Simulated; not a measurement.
## Single-point calculation, with input and output: Sn

Sn (1 atom in the cell), computed with DFT, r2SCAN, paw_fr, spin-orbit coupling.

The structure derives from a Materials Project entry. Figures and captions count atoms from 1; the log counts them from 0 in places.

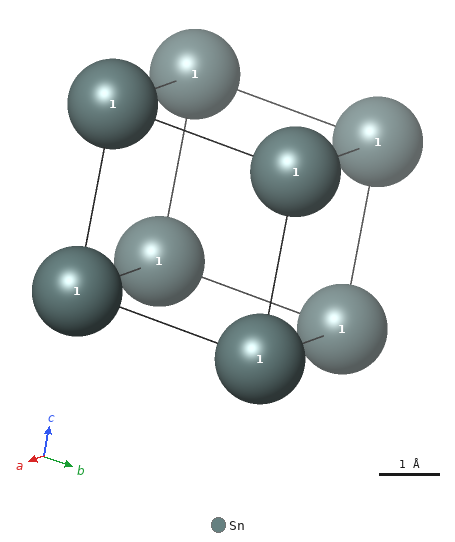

Figure 1. The structure as given in the input (spheres-only view of the reduced cell, seen slightly off an axis; atoms are numbered from 1 in the order of the input).

**Key numbers**

| quantity | value |
| --- | --- |
| outcome | converged |
| space group (tolerance 0.01 Å) | I4/mmm (139) |
| electrons treated | 14 |
| free energy | −6028.1944 eV |
| Fermi energy | 10.784 eV |
| gap on the k-point mesh | none (metallic) |
| net moment of the cell | 0.00 μB |
| integrated absolute moment | 0.00 μB |
| pressure | −0.01 GPa |
| largest force (length of the vector) | under 0.001 eV/Å |
| hardware | 1 thread of Intel Xeon (Sapphire Rapids), 32 GiB of memory available, shared host |
| wall time | 1.9 min |
| peak memory | 0.85 GiB |

**Notes**

Settings chosen away from the usual ones: scf.eigensolver.kind set to davidson; basis.precision set to f64; hamiltonian.pseudopotentials set to {"kind": "paw_fr"}; magnetization set to {"noncollinear": true, "spin_orbit": true}.

**The input**
```yaml
crystal:
  lattice:
    - [-1.7670316015, 1.7675748288, 2.1781780182]
    - [1.7670316015, -1.7675748288, 2.1781780182]
    - [1.7670316015, 1.7675748288, -2.1781780182]
  atoms:
    - { symbol: Sn, position: [0.0, 0.0, 0.0] }
basis:
  ecutwfc: 500
  precision: f64
kpoints:
  mp_grid: { grid: [16, 16, 16] }
hamiltonian:
  xc: r2scan
  pseudopotentials: { kind: paw_fr }
scf:
  occupations: { method: gaussian, width: 0.1 }
  eigensolver: { kind: davidson }
output:
  forces: true
  eigenvalues: true
  stress: true
magnetization:
  noncollinear: true
  spin_orbit: true
```

Launch command:
```bash
dft run input.yaml --threads 1 --pin off --max-ram 2560MiB --backend cpu --events-out ev --progress --plain --runs-dir out
```

**What the program printed**
```
Engine: dft, x86_64-unknown-linux-gnu
Pseudopotentials: kind: paw_fr
Pseudopotential: Sn, paw_fr, valence charge 14, recommended cutoff 500 eV (meta_gga), Sn.paw#standard-fr
Functional definition: r2SCAN
  parameter k0 = 0.174
  parameter k1 = 0.065
  parameter a1 = 4.9479
  exchange = r2scan_x(k0 = k0, k1 = k1, a1 = a1)
  correlation = r2scan_c
non-collinear run that drives no moment, with spin-orbit: no starting moment large enough to seed its density (crystal.atoms[].spin), no starting occupations that ask for one, no magnetisation constraint and no magnetic field, so the semilocal B_xc is pinned to zero
Crystal: 1 atoms, lattice volume = 27.213 Å³
Basis set: ecut = 500 eV, 675 PW (Γ), exchange–correlation on 100×100×100 points (64 copies of the dense FFT grid, shifted against one another)
Bands: 22, of which v1, the nominal top of the filled ones, is band 14 counted from 1 (13 counted from 0)
Symmetry: 8 space group operations + 8 with time reversal
Magnetic group: BNS 71.534 (UNI 632), of the structure as read, at distance tolerance 3.0e-5 Å
k-points: 621 of 4096
Projection manifold: j_resolved (fully-relativistic pseudo-atomic orbitals)
Non-local potential: Sn, projectors of the file, l = 0: 2, l = 1: 4, l = 2: 4, l = 3: 4
PAW form: soft (Blöchl's): semilocal exchange-correlation on the pseudo side does not see the compensation charge
PAW frozen core: Sn, regenerated for the run's functional (the file was generated under x = pbe(κ = 0.804, μ = 0.2195149727645171), c = pbe(β = 0.06672455060314922))
PAW one-centre angular grid: Sn, 590 points (default); XC on 273 of its mesh's 2787 points in the sphere
Initial density: superposition of atomic densities (chi_scale 0.1, normalization cell)
Initial wavefunctions: pseudopotential atomic-orbital guess
Functional: x = r2scan, c = r2scan; τ floored in thin density (d = 2e-4 eV/Å³)
iter 1 solved again at ethr=2.08e-4 eV; its pass at ethr=1.00e-1 eV (dr2=2.92e-2 eV) is discarded
SCF iter   1: F=—  HF=-6028.182364 eV  |F-HF|=—  |Δ(HF+E_count)|=         —  Δρ=1.05e-2  dr2=2.91e-2  dr2_τ=6.69e-5  dr2_m=0.00e0 (ungated)  ethr=2.08e-4  |M|=0.00e0 ∫|m|=0.00e0 μB  |m|>n=0.0e0 m-floor=0.0e0 τ_xc=0.0e0  β_m=0.30  ⟨swp⟩=6.3  Hψ=92890  notcnv=0
preconditioner: auto → none  [metal: Δε(μ)=0.022 eV  Ē_g=23.909 eV  σ=0.100 eV  W_gap=0.12  n_scr=8 (ndim 8)  ℏωp=26.6 eV  f_vac=0.000  D(μ)=0.46/eV (n_scr^D=0)  sad-step TF]
SCF iter   2: F=—  HF=-6028.187655 eV  |F-HF|=—  |Δ(HF+E_count)|=   5.29e-3  Δρ=8.60e-3  dr2=1.86e-2  dr2_τ=5.63e-5  dr2_m=0.00e0 (ungated)  ethr=2.08e-4  |M|=0.00e0 ∫|m|=0.00e0 μB  |m|>n=0.0e0 m-floor=0.0e0 τ_xc=0.0e0  β_m=0.64  ⟨swp⟩=2.1  Hψ=26838  notcnv=0  defer=4
iter 3 solved again at ethr=5.38e-6 eV; its pass at ethr=1.33e-4 eV (dr2=7.53e-4 eV) is discarded
SCF iter   3: F=—  HF=-6028.193787 eV  |F-HF|=—  |Δ(HF+E_count)|=   6.13e-3  Δρ=1.43e-3  dr2=7.26e-4  dr2_τ=5.84e-6  dr2_m=0.00e0 (ungated)  ethr=5.38e-6  |M|=0.00e0 ∫|m|=0.00e0 μB  |m|>n=0.0e0 m-floor=0.0e0 τ_xc=0.0e0  β_m=0.69  ⟨swp⟩=3.1  Hψ=60976  notcnv=0  defer=2
SCF iter   4: F=—  HF=-6028.194316 eV  |F-HF|=—  |Δ(HF+E_count)|=   5.29e-4  Δρ=3.31e-4  dr2=2.11e-5  dr2_τ=8.64e-8  dr2_m=0.00e0 (ungated)  ethr=5.18e-6  |M|=0.00e0 ∫|m|=0.00e0 μB  |m|>n=0.0e0 m-floor=0.0e0 τ_xc=0.0e0  β_m=0.83  ⟨swp⟩=3.5  Hψ=28288  notcnv=0  defer=2
SCF iter   5: F=—  HF=-6028.194398 eV  |F-HF|=—  |Δ(HF+E_count)|=   8.23e-5  Δρ=7.48e-5  dr2=5.39e-7  dr2_τ=5.00e-8  dr2_m=0.00e0 (ungated)  ethr=1.51e-7  |M|=0.00e0 ∫|m|=0.00e0 μB  |m|>n=0.0e0 m-floor=0.0e0 τ_xc=0.0e0  β_m=0.83  ⟨swp⟩=4.0  Hψ=36924  notcnv=0  defer=2
SCF iter   6: F=-6028.194399 eV  HF=-6028.194399 eV  |F-HF|=1.61e-7  |Δ(HF+E_count)|=   7.00e-7  Δρ=2.01e-5  dr2=7.58e-8  dr2_τ=1.47e-9  dr2_m=0.00e0 (ungated)  ethr=3.85e-9  |M|=0.00e0 ∫|m|=0.00e0 μB  |m|>n=0.0e0 m-floor=0.0e0 τ_xc=0.0e0  ⟨swp⟩=4.0  Hψ=33920  notcnv=0  defer=2
SCF 1 converged in 6 iterations: F = -6028.194399 eV  dr2 = 7.58e-8
  Residual-converged pass: ⟨swp⟩=3.2  Hψ=28198  notcnv=0  max |occ|·‖R‖ = 6.7e-6 eV (tolerance 6.7e-6 eV)  dr2=7.57e-8  dr2_τ=1.46e-9  dr2_m=0.00e0 (ungated)  dr2_onsite=5.48e-8  max |Δocc| = 3.3e-7
  greatest PAW one-centre occupation: 0.991 electrons in one spin orbital (limit 2), on the Sn atom at site 0 (counted from 0), in its partial waves of l = 2
SCF converged after 6 iterations
Magnetization: |M| = 0.0000 μB,  M = (+0.0000, +0.0000, +0.0000) μB
Absolute magnetization: 0.0000 μB (∫|m|)
  site 0: m = (+0.0000, +0.0000, +0.0000) μB, |m| = 0.0000 μB  (R = 1.37 Å)
Free energy (F): -6028.194399 eV
Harris-Foulkes:  -6028.194399 eV  (|F-HF|=1.61e-7)
Internal energy: -6028.192124 eV  (E = F + TS)
E sigma→0 (E₀):  -6028.193262 eV
Entropy (-TS):   -0.002275 eV (-2.275 meV/atom)
Fermi energy:    10.783507 eV
--- Per-component energies (eV) ---
  E_band       = -90.134022
  E_kinetic    = 185.777294
  E_local      = -824.749049  (includes V_loc(G=0)·N_el)
  E_nonlocal   = -33.001165
  E_hartree    = 520.575877
  E_xc         = -375.332694
  E_vxc        = -105.112164  (∫ρ·V_xc dr)
  E_paw        = -4147.276205  (= ΣΔE_a)
  E_vpaw       = -360.992421  (= ΣTr[D̂ρ^β])
  E_aug_tail   = -0.000000  (compensation charges beyond the density's cutoff)
  E_vtau       = 6.785145  (kinetic-family band-sum trace: ∫τ·v_τ [+ j·A + Jᵃ·Aᵃ] dr)
  E_ewald      = -1354.932039
  E_core_change = 0.745859  (= ΣΔE_core)
  E_smearing   = -0.002275  (= −TS)
  E_closure    = -0.000000  (closes the sum)
  Σ components = -6028.194399   (vs F -6028.194399, Δ=0.00e0)
--- Forces (eV/Å), atoms counted from 1 ---
  atom   1  Sn    -0.00000000    -0.00000000     0.00000000
  max |Σ_I F_I| component: 2.05e-29 eV/Å
--- Stress (GPa, compression-positive) ---
        0.012078      -0.000000      -0.000000
       -0.000000      -0.001077       0.000000
       -0.000000       0.000000      -0.049196
  P = ⅓ Tr σ = -0.0127 GPa (-0.127 kbar)
--- Band table (eV; the first three rows and the last of 621) ---
  k-point 0: bands = ["-12.0810", "-12.0810", "-12.0774", "-12.0774", "-11.0850", "-11.0850", "-11.0291", "-11.0291", "-11.0002", "-11.0002", "-0.8698", "-0.8698", "18.2799", "18.2799", "19.3057", "19.3057", "19.5100", "19.5100", "22.3165", "22.3165", "23.1150", "23.1150"]
  k-point 1: bands = ["-12.0795", "-12.0795", "-12.0755", "-12.0755", "-11.0825", "-11.0825", "-11.0273", "-11.0273", "-10.9995", "-10.9995", "-0.7661", "-0.7661", "17.8528", "17.8528", "18.7935", "18.7935", "19.0438", "19.0438", "21.4215", "21.4215", "23.8154", "23.8154"]
  k-point 2: bands = ["-12.0772", "-12.0772", "-12.0685", "-12.0685", "-11.0757", "-11.0757", "-11.0239", "-11.0239", "-10.9949", "-10.9949", "-0.4547", "-0.4547", "16.8603", "16.8603", "17.6446", "17.6446", "18.0102", "18.0102", "20.3815", "20.3815", "21.8737", "21.8737"]
  k-point 620: bands = ["-12.0533", "-12.0533", "-12.0182", "-12.0182", "-11.0382", "-11.0382", "-11.0000", "-11.0000", "-10.8788", "-10.8788", "7.3015", "7.3015", "7.8735", "7.8735", "11.5735", "11.5735", "11.9778", "11.9778", "15.5238", "15.5238", "15.9622", "15.9622"]
```
